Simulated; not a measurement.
Molecular dynamics of C4H14BN (part 1 of 2)

System: C4H14BN, SMILES C[NH2+][B-](C)(C)C.
Method: UKS revPBE-d3bjatm/6-31G*.

The geometry comes from this level: PBE0-D4/def2-TZVP. Figures and captions count atoms from 1; the log counts them from 0 in places.

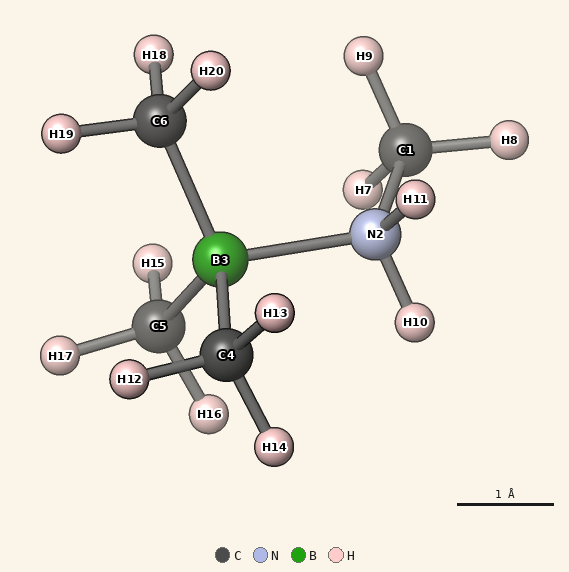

**Figure 1.** The structure as given in the input (ball-and-stick view, seen at a tilt; atoms are numbered from 1 in the order of the input). Bond lengths as drawn: B–C 1.62 Å, B–N 1.67 Å, C–H 1.09 to 1.10 Å, C–N 1.47 Å and H–N 1.02 Å.

Input file
```yaml
crystal:
  periodic: [false, false, false]
  atoms:
    - {symbol: C, position_ang: [-0.696584, 0.162396, -2.049706]}
    - {symbol: N, position_ang: [0.308429, -0.383000, -1.129922]}
    - {symbol: B, position_ang: [0.143893, -0.026768, 0.493875]}
    - {symbol: C, position_ang: [1.409862, -0.787002, 1.159625]}
    - {symbol: C, position_ang: [-1.276581, -0.645268, 0.956873]}
    - {symbol: C, position_ang: [0.237529, 1.582448, 0.621615]}
    - {symbol: H, position_ang: [-1.677514, -0.202003, -1.751659]}
    - {symbol: H, position_ang: [-0.496587, -0.129321, -3.082397]}
    - {symbol: H, position_ang: [-0.691012, 1.247508, -1.970070]}
    - {symbol: H, position_ang: [0.327276, -1.397140, -1.198273]}
    - {symbol: H, position_ang: [1.235051, -0.062893, -1.399019]}
    - {symbol: H, position_ang: [1.417149, -0.629252, 2.242765]}
    - {symbol: H, position_ang: [2.381333, -0.424474, 0.794743]}
    - {symbol: H, position_ang: [1.394814, -1.876293, 1.012838]}
    - {symbol: H, position_ang: [-2.152055, -0.142976, 0.527483]}
    - {symbol: H, position_ang: [-1.378367, -1.718861, 0.744029]}
    - {symbol: H, position_ang: [-1.376878, -0.545361, 2.042688]}
    - {symbol: H, position_ang: [-0.612476, 2.122590, 0.187036]}
    - {symbol: H, position_ang: [0.258427, 1.859701, 1.680731]}
    - {symbol: H, position_ang: [1.152490, 2.005268, 0.183048]}
basis:
  gaussian: {orbitals: "6-31G*"}
magnetization: {spin_polarized: true, initial_magnetization: 0}
hamiltonian: {xc: {name: revPBE}, dispersion: d3bjatm}
md: {timestep: 2 fs, n_steps: 50, ensemble: nve, temperature: 1500, initial_velocities: maxwell_boltzmann, seed: 202}
```

Run on 4 threads of Intel Xeon @ 2.50GHz, 31 GiB of memory available, shared host.

Launch command:
```bash
dft run in.yaml --threads 4 --pin off --events-out ev --progress --plain --max-ram 11315MiB
```

Log
```
Functional definition: revPBE
  name "revPBE"
  cite "Zhang & Yang, Phys. Rev. Lett. 80, 890 (1998) doi:10.1103/PhysRevLett.80.890"
  cite "Perdew, Burke & Ernzerhof, Phys. Rev. Lett. 77, 3865 (1996) doi:10.1103/PhysRevLett.77.3865"
  parameter kappa = 1.245
  parameter beta = 0.06672455060314922
  exchange = pbe_x(kappa = kappa, mu = beta*pi^2/3)
  correlation = pbe_c(beta = beta)
1621 factors; their error is unknown
mean field evaluation 1: about -6523.2497 eV, gradient 6.2e1 eV
mean field evaluation 2: about -6499.8040 eV, gradient 8.8e1 eV
mean field evaluation 4: about -6541.3252 eV, gradient 4.9e0 eV
mean field evaluation 8: about -6541.4286 eV, gradient 4.9e-2 eV
mean field evaluation 16: about -6541.3259 eV, gradient 3.7e-4 eV
mean field -6541.32589321 eV, -240.3892927057 hartree, gradient 2.7e-5 eV, S^2 0.000000; 0 other end points of the search recorded, 0 dependent functions left out
the calculation of the forces begins
reference -6541.32592717 eV, -240.3892939535 hartree; 25, 25 occupied and 93, 93 virtual orbitals, 1621 factors
md step     0: t =     0.00 fs  T =  1500.0 K  F+E_penalty+E_count = -6542.47504056 eV  E_kin = 3.490020 eV  conserved = -6538.98502059 eV  (29 SCF iters)
these checks for a lower state are left out or cut short: starts, cluster_reference, orbital_swaps, neighbouring_geometries, increment
1621 factors; their error is unknown
mean field -6539.91595178 eV, -240.3374783135 hartree, gradient 1.1e-5 eV, S^2 0.000000; 0 other end points of the search recorded, 0 dependent functions left out
the calculation of the forces begins
reference -6539.91598548 eV, -240.3374795522 hartree; 25, 25 occupied and 93, 93 virtual orbitals, 1621 factors
md step     1: t =     2.00 fs  T =  1088.1 K  F+E_penalty+E_count = -6541.07385667 eV  E_kin = 2.531623 eV  conserved = -6538.54223389 eV  (30 SCF iters, 7 dispersion substeps)
[... from here on the SCF iterations and repeated set-up lines of each step are left out, up to the last step ...]
md step     2: t =     4.00 fs  T =   895.0 K  F+E_penalty+E_count = -6540.85716243 eV  E_kin = 2.082440 eV  conserved = -6538.77472213 eV  (31 SCF iters, 7 dispersion substeps)
md step     3: t =     6.00 fs  T =   579.7 K  F+E_penalty+E_count = -6539.99271220 eV  E_kin = 1.348741 eV  conserved = -6538.64397109 eV  (31 SCF iters, 7 dispersion substeps)
md step     4: t =     8.00 fs  T =   585.2 K  F+E_penalty+E_count = -6540.04626269 eV  E_kin = 1.361622 eV  conserved = -6538.68464092 eV  (31 SCF iters, 7 dispersion substeps)
md step     5: t =    10.00 fs  T =   839.3 K  F+E_penalty+E_count = -6540.67119121 eV  E_kin = 1.952785 eV  conserved = -6538.71840575 eV  (30 SCF iters, 7 dispersion substeps)
md step     6: t =    12.00 fs  T =   942.3 K  F+E_penalty+E_count = -6541.04057846 eV  E_kin = 2.192407 eV  conserved = -6538.84817175 eV  (30 SCF iters, 7 dispersion substeps)
md step     7: t =    14.00 fs  T =   791.8 K  F+E_penalty+E_count = -6540.64445209 eV  E_kin = 1.842262 eV  conserved = -6538.80219054 eV  (32 SCF iters, 7 dispersion substeps)
md step     8: t =    16.00 fs  T =   663.1 K  F+E_penalty+E_count = -6540.28320803 eV  E_kin = 1.542915 eV  conserved = -6538.74029254 eV  (31 SCF iters, 7 dispersion substeps)
md step     9: t =    18.00 fs  T =   566.4 K  F+E_penalty+E_count = -6540.08108202 eV  E_kin = 1.317908 eV  conserved = -6538.76317422 eV  (31 SCF iters, 7 dispersion substeps)
md step    10: t =    20.00 fs  T =   650.4 K  F+E_penalty+E_count = -6540.20471308 eV  E_kin = 1.513322 eV  conserved = -6538.69139065 eV  (30 SCF iters, 7 dispersion substeps)
md step    11: t =    22.00 fs  T =   918.2 K  F+E_penalty+E_count = -6540.98149067 eV  E_kin = 2.136299 eV  conserved = -6538.84519117 eV  (31 SCF iters, 7 dispersion substeps)
md step    12: t =    24.00 fs  T =   792.8 K  F+E_penalty+E_count = -6540.47994529 eV  E_kin = 1.844593 eV  conserved = -6538.63535270 eV  (30 SCF iters, 7 dispersion substeps)
md step    13: t =    26.00 fs  T =   744.8 K  F+E_penalty+E_count = -6540.51702737 eV  E_kin = 1.732843 eV  conserved = -6538.78418399 eV  (30 SCF iters, 7 dispersion substeps)
md step    14: t =    28.00 fs  T =   532.4 K  F+E_penalty+E_count = -6539.93897013 eV  E_kin = 1.238718 eV  conserved = -6538.70025229 eV  (31 SCF iters, 7 dispersion substeps)
md step    15: t =    30.00 fs  T =   555.9 K  F+E_penalty+E_count = -6540.06150972 eV  E_kin = 1.293313 eV  conserved = -6538.76819633 eV  (30 SCF iters, 7 dispersion substeps)
md step    16: t =    32.00 fs  T =   697.7 K  F+E_penalty+E_count = -6540.31241456 eV  E_kin = 1.623244 eV  conserved = -6538.68917073 eV  (30 SCF iters, 7 dispersion substeps)
md step    17: t =    34.00 fs  T =   788.2 K  F+E_penalty+E_count = -6540.66092655 eV  E_kin = 1.833813 eV  conserved = -6538.82711368 eV  (30 SCF iters, 7 dispersion substeps)
md step    18: t =    36.00 fs  T =   802.6 K  F+E_penalty+E_count = -6540.67610522 eV  E_kin = 1.867506 eV  conserved = -6538.80859908 eV  (30 SCF iters, 7 dispersion substeps)
md step    19: t =    38.00 fs  T =   740.2 K  F+E_penalty+E_count = -6540.39281371 eV  E_kin = 1.722282 eV  conserved = -6538.67053171 eV  (31 SCF iters, 7 dispersion substeps)
md step    20: t =    40.00 fs  T =   747.9 K  F+E_penalty+E_count = -6540.45499359 eV  E_kin = 1.740141 eV  conserved = -6538.71485269 eV  (29 SCF iters, 7 dispersion substeps)
md step    21: t =    42.00 fs  T =   794.2 K  F+E_penalty+E_count = -6540.55387091 eV  E_kin = 1.847735 eV  conserved = -6538.70613603 eV  (31 SCF iters, 7 dispersion substeps)
md step    22: t =    44.00 fs  T =   969.9 K  F+E_penalty+E_count = -6541.03503119 eV  E_kin = 2.256721 eV  conserved = -6538.77830977 eV  (29 SCF iters, 7 dispersion substeps)
md step    23: t =    46.00 fs  T =   945.5 K  F+E_penalty+E_count = -6540.84441287 eV  E_kin = 2.199860 eV  conserved = -6538.64455315 eV  (30 SCF iters, 7 dispersion substeps)
md step    24: t =    48.00 fs  T =   921.6 K  F+E_penalty+E_count = -6540.94006309 eV  E_kin = 2.144244 eV  conserved = -6538.79581863 eV  (30 SCF iters, 7 dispersion substeps)
md step    25: t =    50.00 fs  T =   725.2 K  F+E_penalty+E_count = -6540.35545342 eV  E_kin = 1.687422 eV  conserved = -6538.66803173 eV  (31 SCF iters, 7 dispersion substeps)
md step    26: t =    52.00 fs  T =   594.0 K  F+E_penalty+E_count = -6540.09085176 eV  E_kin = 1.381957 eV  conserved = -6538.70889430 eV  (31 SCF iters, 7 dispersion substeps)
md step    27: t =    54.00 fs  T =   579.0 K  F+E_penalty+E_count = -6540.03735731 eV  E_kin = 1.347248 eV  conserved = -6538.69010965 eV  (32 SCF iters, 7 dispersion substeps)
md step    28: t =    56.00 fs  T =   593.6 K  F+E_penalty+E_count = -6540.15318908 eV  E_kin = 1.381050 eV  conserved = -6538.77213916 eV  (32 SCF iters, 7 dispersion substeps)
md step    29: t =    58.00 fs  T =   675.5 K  F+E_penalty+E_count = -6540.39741748 eV  E_kin = 1.571594 eV  conserved = -6538.82582341 eV  (30 SCF iters, 7 dispersion substeps)
md step    30: t =    60.00 fs  T =   715.0 K  F+E_penalty+E_count = -6540.39363209 eV  E_kin = 1.663636 eV  conserved = -6538.72999603 eV  (31 SCF iters, 7 dispersion substeps)
md step    31: t =    62.00 fs  T =   736.5 K  F+E_penalty+E_count = -6540.44836891 eV  E_kin = 1.713535 eV  conserved = -6538.73483433 eV  (30 SCF iters, 7 dispersion substeps)
md step    32: t =    64.00 fs  T =   838.1 K  F+E_penalty+E_count = -6540.75481020 eV  E_kin = 1.950080 eV  conserved = -6538.80473017 eV  (30 SCF iters, 7 dispersion substeps)
md step    33: t =    66.00 fs  T =   910.0 K  F+E_penalty+E_count = -6540.80269158 eV  E_kin = 2.117168 eV  conserved = -6538.68552355 eV  (30 SCF iters, 9 dispersion substeps)
md step    34: t =    68.00 fs  T =   923.4 K  F+E_penalty+E_count = -6540.87799603 eV  E_kin = 2.148523 eV  conserved = -6538.72947264 eV  (30 SCF iters, 9 dispersion substeps)
md step    35: t =    70.00 fs  T =   778.2 K  F+E_penalty+E_count = -6540.57202911 eV  E_kin = 1.810566 eV  conserved = -6538.76146296 eV  (29 SCF iters, 9 dispersion substeps)
md step    36: t =    72.00 fs  T =   698.1 K  F+E_penalty+E_count = -6540.36251375 eV  E_kin = 1.624254 eV  conserved = -6538.73825995 eV  (30 SCF iters, 9 dispersion substeps)
md step    37: t =    74.00 fs  T =   654.5 K  F+E_penalty+E_count = -6540.26074421 eV  E_kin = 1.522919 eV  conserved = -6538.73782526 eV  (30 SCF iters, 9 dispersion substeps)
md step    38: t =    76.00 fs  T =   712.9 K  F+E_penalty+E_count = -6540.42228738 eV  E_kin = 1.658575 eV  conserved = -6538.76371262 eV  (30 SCF iters, 9 dispersion substeps)
md step    39: t =    78.00 fs  T =   801.0 K  F+E_penalty+E_count = -6540.74674911 eV  E_kin = 1.863733 eV  conserved = -6538.88301573 eV  (29 SCF iters, 9 dispersion substeps)
md step    40: t =    80.00 fs  T =   775.1 K  F+E_penalty+E_count = -6540.51262994 eV  E_kin = 1.803491 eV  conserved = -6538.70913929 eV  (32 SCF iters, 9 dispersion substeps)
md step    41: t =    82.00 fs  T =   872.7 K  F+E_penalty+E_count = -6540.82343190 eV  E_kin = 2.030576 eV  conserved = -6538.79285580 eV  (30 SCF iters, 9 dispersion substeps)
md step    42: t =    84.00 fs  T =   815.7 K  F+E_penalty+E_count = -6540.57895557 eV  E_kin = 1.897914 eV  conserved = -6538.68104198 eV  (31 SCF iters, 9 dispersion substeps)
md step    43: t =    86.00 fs  T =   839.0 K  F+E_penalty+E_count = -6540.72762642 eV  E_kin = 1.952007 eV  conserved = -6538.77561977 eV  (31 SCF iters, 9 dispersion substeps)
md step    44: t =    88.00 fs  T =   828.1 K  F+E_penalty+E_count = -6540.60080303 eV  E_kin = 1.926617 eV  conserved = -6538.67418638 eV  (31 SCF iters, 9 dispersion substeps)
md step    45: t =    90.00 fs  T =   788.7 K  F+E_penalty+E_count = -6540.58078570 eV  E_kin = 1.835033 eV  conserved = -6538.74575245 eV  (30 SCF iters, 9 dispersion substeps)
md step    46: t =    92.00 fs  T =   626.3 K  F+E_penalty+E_count = -6540.21246984 eV  E_kin = 1.457165 eV  conserved = -6538.75530479 eV  (31 SCF iters, 9 dispersion substeps)
md step    47: t =    94.00 fs  T =   553.2 K  F+E_penalty+E_count = -6540.00375810 eV  E_kin = 1.287087 eV  conserved = -6538.71667151 eV  (31 SCF iters, 9 dispersion substeps)
md step    48: t =    96.00 fs  T =   602.0 K  F+E_penalty+E_count = -6540.12191046 eV  E_kin = 1.400637 eV  conserved = -6538.72127319 eV  (32 SCF iters, 9 dispersion substeps)
md step    49: t =    98.00 fs  T =   673.1 K  F+E_penalty+E_count = -6540.21822581 eV  E_kin = 1.566062 eV  conserved = -6538.65216427 eV  (31 SCF iters, 9 dispersion substeps)
these checks for a lower state are left out or cut short: starts, cluster_reference, orbital_swaps, neighbouring_geometries, increment
1621 factors; their error is unknown
mean field -6539.92357223 eV, -240.3377583601 hartree, gradient 1.0e-5 eV, S^2 0.000000; 0 other end points of the search recorded, 0 dependent functions left out
the calculation of the forces begins
reference -6539.92360604 eV, -240.3377596024 hartree; 25, 25 occupied and 93, 93 virtual orbitals, 1621 factors
1621 factors; their error is unknown
mean field evaluation 416: about -6540.0182 eV, gradient 1.5e0 eV
mean field -6539.92357223 eV, -240.3377583601 hartree, gradient 2.4e-5 eV, S^2 0.000000; 1 other end points of the search recorded, 0 dependent functions left out
the calculation of the forces begins
reference -6539.92360604 eV, -240.3377596024 hartree; 25, 25 occupied and 93, 93 virtual orbitals, 1621 factors
md step    50: t =   100.00 fs  T =   924.4 K  F+E_penalty+E_count = -6541.03077858 eV  E_kin = 2.150865 eV  conserved = -6538.87991373 eV  (33 SCF iters, 9 dispersion substeps)
```

Cost: the run behind this (20 atoms in its input) took 3.5 min of wall time on 4 threads of Intel Xeon Platinum 8259CL. The machine was shared with other jobs. The program was a development build.
